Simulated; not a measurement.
# Zn3CdS4: vacancy-rich cells, part 2 of 4

This session takes Zn3CdS4 and sets out to take atoms out of a supercell and find what the vacancies cost and do.

DFT PBE, scalar-relativistic, plane waves, PAW. Earlier steps stand in the parts before.

**5. Single point of the final cell**

Contents of input.yaml:

```yaml
crystal:
  lattice:
    - [-5.476405, 5.476944, -0.046055]
    - [-0.074626, 5.448373, -5.706243]
    - [-5.448068, 0.074392, -5.706477]
  atoms:
    - { symbol: Zn, position: [0.9987767057, 0.5013072568, 0.0012364571] }
    - { symbol: Zn, position: [0.5054632984, 0.0061579337, 0.4943468979] }
    - { symbol: Zn, position: [0.5062411895, 0.4953167307, 0.0043043659] }
    - { symbol: Zn, position: [0.9988104832, 0.0015594, 0.5000418149] }
    - { symbol: Zn, position: [0.0020598511, 0.4996793784, 0.4985643133] }
    - { symbol: Cd, position: [0.5119864426, 0.492150275, 0.4916240734] }
    - { symbol: Cd, position: [0.9880334881, 0.0137105223, 0.013130189] }
    - { symbol: S, position: [0.634526961, 0.637341345, 0.0922778112] }
    - { symbol: S, position: [0.1300163387, 0.1265507858, 0.6130179736] }
    - { symbol: S, position: [0.6345061957, 0.0930954426, 0.6364282963] }
    - { symbol: S, position: [0.1304440615, 0.613935201, 0.1253862383] }
    - { symbol: S, position: [0.1144097768, 0.6269919266, 0.6265196826] }
    - { symbol: S, position: [0.5936206685, 0.1314061798, 0.1303737917] }
    - { symbol: S, position: [0.6311857359, 0.6283034645, 0.627290736] }
    - { symbol: S, position: [0.1326533966, 0.1356135523, 0.1345156701] }
basis:
  ecutwfc: 420
kpoints:
  mp_grid: { grid: [5, 5, 5] }
hamiltonian:
  xc: pbe
scf:
  occupations: { method: gaussian, width: 0.1 }
  n_extra_bands: 8
output:
  forces: true
  stress: true
  eigenvalues: true
  populations: true
  dos:
    method: { smearing: { sigma: 0.1, scheme: gaussian } }
    projected: true
    de: 0.02
```

Command:

```bash
> dft run input.yaml --threads 4 --pin off --max-ram 9216MiB --backend cpu --events-out ev --progress --plain --runs-dir out
```

Output:

```text
Warning: RAYON_NUM_THREADS=4 ignored (pool sized by the plan → 4); use --threads N
scf.n_extra_bands = 8 over 74 filled bands (N_el = 148.0): the run solves 82 bands
Engine: dft, x86_64-unknown-linux-gnu
Pseudopotentials: kind: paw
Pseudopotential: Zn, paw, valence charge 12, recommended cutoff 420 eV (normal), Zn.paw
Pseudopotential: Cd, paw, valence charge 20, recommended cutoff 420 eV (normal), Cd.paw
Pseudopotential: S, paw, valence charge 6, recommended cutoff 420 eV (normal), S.paw
Functional definition: PBE
  parameter kappa = 0.804
  parameter beta = 0.06672455060314922
  exchange = pbe_x(kappa = kappa, mu = beta*pi^2/3)
  correlation = pbe_c(beta = beta)
Crystal: 15 atoms, lattice volume = 334.510 Å³
Basis set: ecut = 420 eV, 6511 PW (Γ), exchange–correlation on 108×108×108 points (8 copies of the dense FFT grid, shifted against one another)
Bands: 82, of which v1, the nominal top of the filled ones, is band 74 counted from 1 (73 counted from 0)
Symmetry: 1 space group operations
Space group: P1 (ITA 1), of the structure as read, at distance tolerance 6.9e-5 Å
k-points: 63 of 125 (time reversal used)
Non-local potential: Zn, projectors of the file, l = 0: 2, l = 1: 2, l = 2: 3, l = 3: 1
Non-local potential: Cd, projectors of the file, l = 0: 3, l = 1: 2, l = 2: 2, l = 3: 1
Non-local potential: S, projectors of the file, l = 0: 2, l = 1: 2, l = 2: 2
PAW form: soft (Blöchl's): semilocal exchange-correlation on the pseudo side does not see the compensation charge
PAW one-centre angular grid: Zn, 590 points (default); XC on 64 Gauss nodes
PAW one-centre angular grid: Cd, 590 points (default); XC on 64 Gauss nodes
PAW one-centre angular grid: S, 110 points (default); XC on 64 Gauss nodes
Initial density: superposition of atomic densities (neutral atoms: chi_scale 0, normalization atom), corrected by the library's trained network
Initial wavefunctions: pseudopotential atomic-orbital guess
Functional: x = pbe(κ = 0.804, μ = 0.2195149727645171), c = pbe(β = 0.06672455060314922)
SCF iter   1: F=—  HF=-40328.807018 eV  |F-HF|=—  |Δ(HF+E_count)|=         —  Δρ=1.58e-3  dr2=2.17e-2  ethr=1.77e-3  ⟨swp⟩=5.5  Hψ=18636  notcnv=0  defer=61
preconditioner: auto → LDOS  [metal: Δε(μ)=0.006 eV  Ē_g=9.403 eV  σ=0.100 eV  W_gap=0.04  n_scr=64 (ndim 8)  ℏωp=23.3 eV  f_vac=0.054  D(μ)=9.46/eV (n_scr^D=60)  β→1.0]
SCF iter   2: F=—  HF=-40328.808369 eV  |F-HF|=—  |Δ(HF+E_count)|=   1.35e-3  Δρ=7.27e-4  dr2=2.77e-3  ethr=1.46e-5  ⟨swp⟩=2.0  Hψ=10418  notcnv=0  defer=71
SCF iter   3: F=—  HF=-40328.808206 eV  |F-HF|=—  |Δ(HF+E_count)|=   1.63e-4  Δρ=4.86e-4  dr2=1.87e-3  ethr=1.87e-6  ⟨swp⟩=2.0  Hψ=9234  notcnv=0  defer=71
SCF iter   4: F=—  HF=-40328.807739 eV  |F-HF|=—  |Δ(HF+E_count)|=   4.67e-4  Δρ=1.76e-4  dr2=2.67e-4  ethr=1.26e-6  ⟨swp⟩=2.0  Hψ=7997  notcnv=0  defer=71
SCF iter   5: F=—  HF=-40328.807693 eV  |F-HF|=—  |Δ(HF+E_count)|=   4.62e-5  Δρ=8.74e-5  dr2=4.27e-5  ethr=1.81e-7  ⟨swp⟩=2.1  Hψ=7871  notcnv=0  defer=71
SCF iter   6: F=—  HF=-40328.807592 eV  |F-HF|=—  |Δ(HF+E_count)|=   1.01e-4  Δρ=3.83e-5  dr2=1.27e-5  ethr=2.88e-8  ⟨swp⟩=2.0  Hψ=6620  notcnv=0  defer=71
SCF iter   7: F=—  HF=-40328.807591 eV  |F-HF|=—  |Δ(HF+E_count)|=   1.10e-6  Δρ=1.82e-5  dr2=2.84e-6  ethr=8.57e-9  ⟨swp⟩=2.7  Hψ=8318  notcnv=0  defer=71
SCF iter   8: F=—  HF=-40328.807590 eV  |F-HF|=—  |Δ(HF+E_count)|=   3.90e-7  Δρ=8.59e-6  dr2=5.87e-7  ethr=1.92e-9  ⟨swp⟩=2.4  Hψ=7128  notcnv=0  defer=71
SCF iter   9: F=-40328.807590 eV  HF=-40328.807590 eV  |F-HF|=6.75e-8  |Δ(HF+E_count)|=   4.57e-8  Δρ=3.91e-6  dr2=8.98e-8  ethr=6.76e-11  ⟨swp⟩=8.9  Hψ=26011  notcnv=0
SCF 1 converged in 9 iterations: F = -40328.807590 eV  dr2 = 8.98e-8
SCF converged after 9 iterations
Free energy (F): -40328.807590 eV
Harris-Foulkes:  -40328.807590 eV  (|F-HF|=6.75e-8)
Internal energy: -40328.759188 eV  (E = F + TS)
E sigma→0 (E₀):  -40328.783389 eV
Entropy (-TS):   -0.048402 eV (-3.227 meV/atom)
Fermi energy:    5.166869 eV
--- Per-component energies (eV) ---
  E_band       = -1101.912537
  E_kinetic    = 2511.597882
  E_local      = -19401.272227  (includes V_loc(G=0)·N_el)
  E_nonlocal   = 3363.992069
  E_hartree    = 8461.103472
  E_xc         = -1811.884073
  E_vxc        = -1396.599121  (∫ρ·V_xc dr)
  E_paw        = -22107.040983  (= ΣΔE_a)
  E_vpaw       = -3101.837084  (= ΣTr[D̂ρ^β])
  E_aug_tail   = -0.001724  (compensation charges beyond the density's cutoff)
  E_ewald      = -11345.253605
  E_smearing   = -0.048402  (= −TS)
  E_closure    = 0.000000  (closes the sum)
  Σ components = -40328.807590   (vs F -40328.807590, Δ=0.00e0)
--- Forces (eV/Å), atoms counted from 1 ---
  atom   1  Zn     0.03270978    -0.03834049     0.01032497
  atom   2  Zn     0.01732840    -0.07700142     0.03868698
  atom   3  Zn     0.06736413    -0.02300554     0.02312047
  atom   4  Zn     0.02854301    -0.02133933    -0.00421401
  atom   5  Zn     0.02633032    -0.02992399     0.01896884
  atom   6  Cd     0.02978729    -0.02086288     0.02268258
  atom   7  Cd     0.03757272    -0.02667434     0.07689356
  atom   8  S     -0.02513516     0.00260500    -0.01370683
  atom   9  S     -0.01372565     0.04285115    -0.02138729
  atom  10  S     -0.00960701     0.02252471    -0.01117009
  atom  11  S     -0.05565949     0.01600821    -0.02974603
  atom  12  S     -0.00541544     0.01074014    -0.00368262
  atom  13  S     -0.05738564     0.05313010    -0.07283182
  atom  14  S     -0.03359030     0.05291135    -0.02879433
  atom  15  S     -0.03907293     0.03633302    -0.00517026
  max |Σ_I F_I| component: 4.43e-5 eV/Å
--- Stress (GPa, compression-positive) ---
        0.052606       0.361004      -0.129309
        0.361004       0.050229       0.122111
       -0.129309       0.122111      -0.003162
  P = ⅓ Tr σ = 0.0332 GPa (0.332 kbar)
--- Band table (eV; the first three rows and the last of 63) ---
  k-point 0: bands = ["-96.0724", "-96.0487", "-57.1453", "-57.1420", "-57.1358", "-57.1250", "-57.1189", "-57.1078", "-7.4014", "-6.6916", "-6.6480", "-6.6088", "-6.5416", "-6.3447", "-6.2934", "-6.2852", "-2.1177", "-2.1067", "-2.0973", "-2.0958", "-2.0886", "-2.0790", "-2.0756", "-2.0513", "-2.0230", "-2.0153", "-0.8629", "-0.8518", "-0.8390", "-0.8306", "-0.7958", "-0.7903", "-0.7896", "-0.7272", "-0.6624", "-0.6592", "-0.6291", "-0.5474", "-0.5353", "-0.5078", "-0.5004", "-0.4962", "-0.4878", "-0.4546", "-0.4359", "-0.4287", "-0.4110", "-0.3698", "-0.3642", "-0.3425", "-0.3415", "0.4189", "0.4764", "0.5324", "0.7109", "0.8339", "1.2745", "2.3976", "3.1637", "3.3481", "3.4420", "3.4983", "3.5648", "3.6786", "4.4177", "4.5733", "4.6321", "4.6553", "4.6870", "4.7087", "4.9504", "5.0484", "5.4030", "5.4723", "5.5329", "7.4135", "8.5858", "8.6264", "8.7104", "8.9383", "9.1800", "9.2781"]
  k-point 1: bands = ["-96.0724", "-96.0487", "-57.1453", "-57.1420", "-57.1358", "-57.1250", "-57.1189", "-57.1078", "-7.3391", "-6.7269", "-6.6689", "-6.5931", "-6.5328", "-6.3654", "-6.3162", "-6.3039", "-2.1258", "-2.1220", "-2.1152", "-2.1000", "-2.0889", "-2.0869", "-2.0664", "-2.0511", "-2.0256", "-2.0167", "-0.8586", "-0.8460", "-0.8343", "-0.8186", "-0.7981", "-0.7882", "-0.7846", "-0.7311", "-0.6779", "-0.6675", "-0.6386", "-0.6036", "-0.5613", "-0.5398", "-0.5120", "-0.5013", "-0.4815", "-0.4769", "-0.4608", "-0.4448", "-0.4251", "-0.4084", "-0.3663", "-0.3594", "-0.3462", "0.5487", "0.6547", "0.7362", "0.9558", "1.0698", "1.3987", "2.4799", "3.0733", "3.2412", "3.4006", "3.4414", "3.6016", "3.6290", "4.1692", "4.2478", "4.3839", "4.4650", "4.5528", "4.7052", "4.7436", "4.9372", "4.9708", "5.3742", "5.4257", "7.9642", "8.7038", "9.0299", "9.1180", "9.2578", "9.3500", "9.5596"]
  k-point 2: bands = ["-96.0724", "-96.0487", "-57.1453", "-57.1420", "-57.1358", "-57.1250", "-57.1189", "-57.1078", "-7.1778", "-6.9100", "-6.6242", "-6.5775", "-6.4986", "-6.4084", "-6.3713", "-6.3297", "-2.1563", "-2.1508", "-2.1330", "-2.1072", "-2.0959", "-2.0805", "-2.0505", "-2.0448", "-2.0328", "-2.0201", "-0.8481", "-0.8420", "-0.8283", "-0.8233", "-0.8025", "-0.7830", "-0.7682", "-0.7337", "-0.7157", "-0.7042", "-0.6507", "-0.6185", "-0.6099", "-0.5966", "-0.5396", "-0.5087", "-0.4928", "-0.4805", "-0.4716", "-0.4594", "-0.4314", "-0.4143", "-0.3901", "-0.3659", "-0.3527", "0.8331", "0.9180", "1.0904", "1.1392", "1.4458", "1.9746", "2.5406", "3.0027", "3.0451", "3.2161", "3.4397", "3.4694", "3.5958", "3.6966", "3.8156", "3.8372", "4.1246", "4.2039", "4.3433", "4.5073", "4.8694", "4.9676", "5.2096", "5.3163", "8.5571", "8.9027", "9.4928", "9.6112", "9.6804", "9.7987", "10.1434"]
  k-point 62: bands = ["-96.0724", "-96.0487", "-57.1453", "-57.1420", "-57.1358", "-57.1250", "-57.1189", "-57.1078", "-7.0910", "-6.9653", "-6.6868", "-6.5852", "-6.4679", "-6.4242", "-6.3716", "-6.3172", "-2.1921", "-2.1573", "-2.1265", "-2.1064", "-2.0843", "-2.0794", "-2.0527", "-2.0477", "-2.0327", "-2.0238", "-0.8537", "-0.8412", "-0.8259", "-0.8151", "-0.8050", "-0.7830", "-0.7739", "-0.7488", "-0.7093", "-0.7070", "-0.6815", "-0.6709", "-0.6138", "-0.5558", "-0.5511", "-0.5322", "-0.5048", "-0.5001", "-0.4899", "-0.4583", "-0.4291", "-0.4084", "-0.3849", "-0.3548", "-0.2740", "0.8800", "0.8974", "1.2881", "1.4010", "1.6571", "2.1846", "2.4849", "2.7070", "2.8760", "3.0937", "3.2248", "3.3725", "3.6251", "3.6843", "3.7552", "3.9406", "4.1081", "4.1783", "4.3648", "4.4127", "4.5342", "4.9252", "4.9561", "5.3763", "9.0615", "9.2902", "9.8801", "9.9378", "9.9437", "10.1387", "10.4036"]
--- Löwdin populations: 15 sites ---
  site symbol       q [e]
     0     Zn     10.7126
     1     Zn     10.7179
     2     Zn     10.7176
     3     Zn     10.7129
     4     Zn     10.7296
     5     Cd     18.7251
     6     Cd     18.7272
     7      S      6.8394
     8      S      7.0372
     9      S      6.8396
    10      S      7.0370
    11      S      7.0400
    12      S      6.8514
    13      S      7.0406
    14      S      6.8496
  spilling = 0.009610 (of n_electrons = 148.000000)
```

Run time: 84 s. Hardware: 4 threads of AMD EPYC 7R43 (Zen 3), shared host; peak memory 1.8 GiB.

Site by site:

```
atom  Löwdin electrons
 Zn1             10.71
 Zn2             10.72
 Zn3             10.72
 Zn4             10.71
 Zn5             10.73
 Cd6             18.73
 Cd7             18.73
  S8              6.84
  S9              7.04
 S10              6.84
 S11              7.04
 S12              7.04
 S13              6.85
 S14              7.04
 S15              6.85
```

The Löwdin counts miss 1.42 of the 148 electrons, which the atomic orbitals do not span, so they are no charges.

From dos.tsv and pdos.tsv, broadened by 0.1 eV: states an atom by window (eV from the Fermi level), up to where the solved bands end:

```
from  to  total  Zn 3d   S 3p  Cd 4d  Zn 4s   S 3s
  -8  -7  1.324  0.021  0.054  1.227  0.006  0.014
  -7  -6  0.186  0.160  0.015  0.009  0.001  0.000
  -6  -5  3.156  2.940  0.142  0.024  0.018  0.021
  -5  -4  0.331  0.023  0.207  0.004  0.073  0.010
  -4  -3  0.418  0.037  0.255  0.006  0.053  0.023
  -3  -2  0.509  0.028  0.411  0.008  0.017  0.017
  -2  -1  0.926  0.045  0.812  0.012  0.008  0.007
  -1   0  0.849  0.038  0.762  0.014  0.003  0.004
   0   1  0.166  0.006  0.153  0.003  0.000  0.001
   1   2  0.000  0.000  0.000  0.000  0.000  0.000
   2   3  0.011  0.000  0.002  0.000  0.004  0.002
```

The projections are the largest ones alone and need not add up to the total; deeper states lie under the table's range.

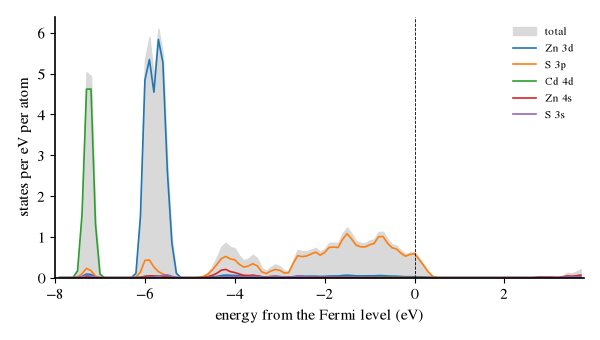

Total and projected density of states; the dashed line is the Fermi level, which lies in the gap where there is one.

In this step's main run the largest force is 0.11 eV/Å and the pressure 0.0 GPa.

Neighbours within 1.2 times the sum of the covalent radii, but none from a metal cation to another cation:

```
atom → neighbour  mean count  mean length (Å)  spread (Å)
          Zn → S        4.00             2.35        0.03
          Cd → S        4.00             2.52        0.01
          S → Zn        2.50             2.35        0.03
          S → Cd        1.00             2.52        0.01
```

Coordination numbers: Zn 4-fold × 5; Cd 4-fold × 2; S 3-fold × 4, 4-fold × 4.

Angles between such bonds (mean ± spread): 109 ± 5° at Zn, 109 ± 4° at Cd, 108 ± 3° at S.

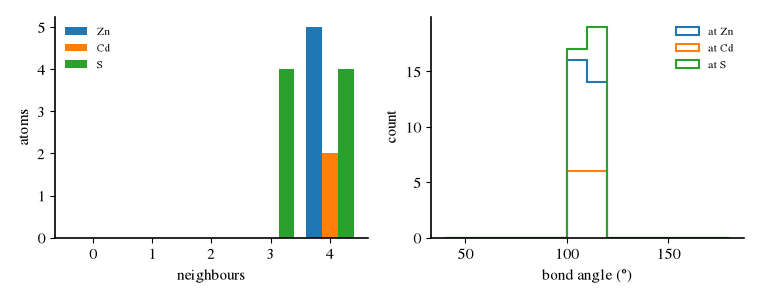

Coordination numbers (left) and bond angles (right) in the final cell.

| Property | Result |
| --- | --- |
| energy a vacancy, Zn to its standard state (eV) | 4.00 |
| cell volume over the perfect cell's (ratio) | 0.971 |
| gap on the mesh (eV) | 0.00 |
| mean shift from the ideal sites (Å) | 0.07 |

**6. Next cell: 2 of 6 Zn atoms taken out at random**

From a supercell with 6 Zn sites, 2 are emptied at random; the cell stays neutral and all atoms are shaken by 0.02 Å.

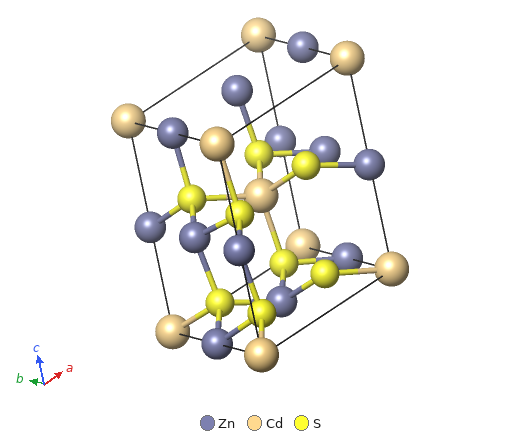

The cell before any run, seen slightly off an axis (zinc blue, cadmium orange, sulfur yellow). One cell is drawn; atoms on the faces stand again on the opposite ones.

[end of part 2 of 4]
